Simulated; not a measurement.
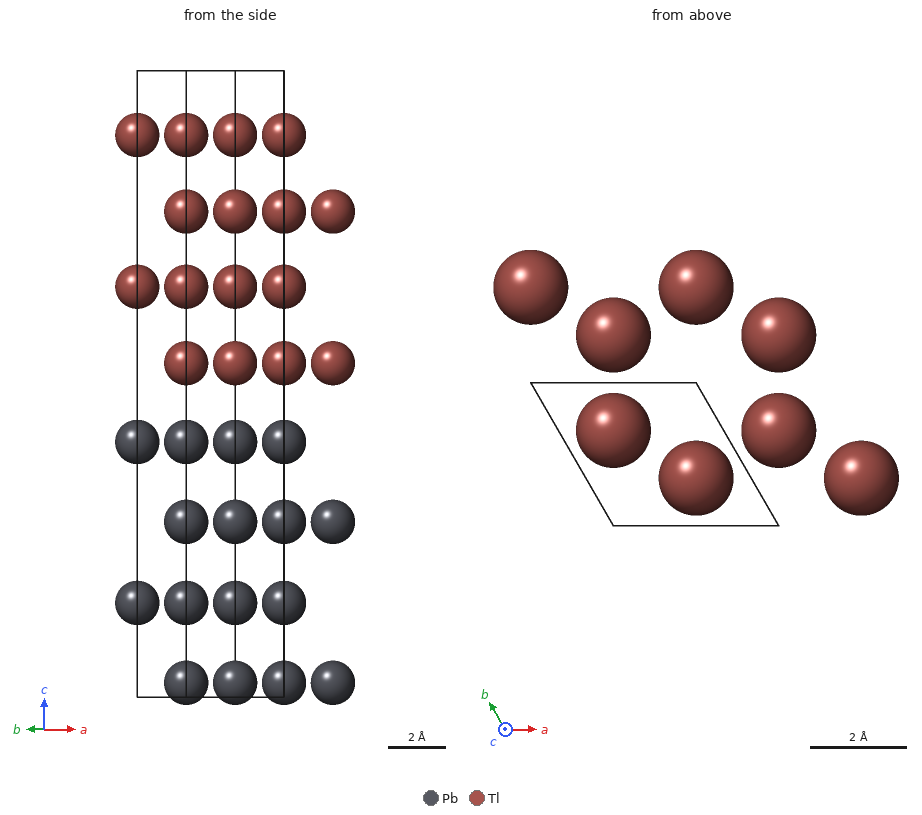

A spheres-only picture of a periodic stack of two materials, seen from the side and from above; the box is the simulation cell in a reduced setting, and 2×2 cells are drawn in the plane (a layer on the cell's face shows at both ends).

> Which crystals and which planes make up the interface?

Pb (0 0 1) (P6_3/mmc, 4 atoms) and Tl (0 0 1) (P6_3/mmc, 4 atoms).

> Give the in-plane cell and the period of the stack.

The in-plane vectors are 3.47 and 3.47 Å long, those of Pb, to which Tl is strained; the stack repeats after 22.2 Å.

The atoms and the stacking vector were relaxed with DFT PBEsol, scalar-relativistic, plane waves, PAW, the in-plane cell held. The two parents, named as they started, are listed structures, not always the stable forms, and thin layers can change their stacking on relaxation.

Cost: the PBEsol cell relaxation behind this (8 atoms in its input) took 80 s (wall time) on one thread (processor not recorded). The program was a development build.
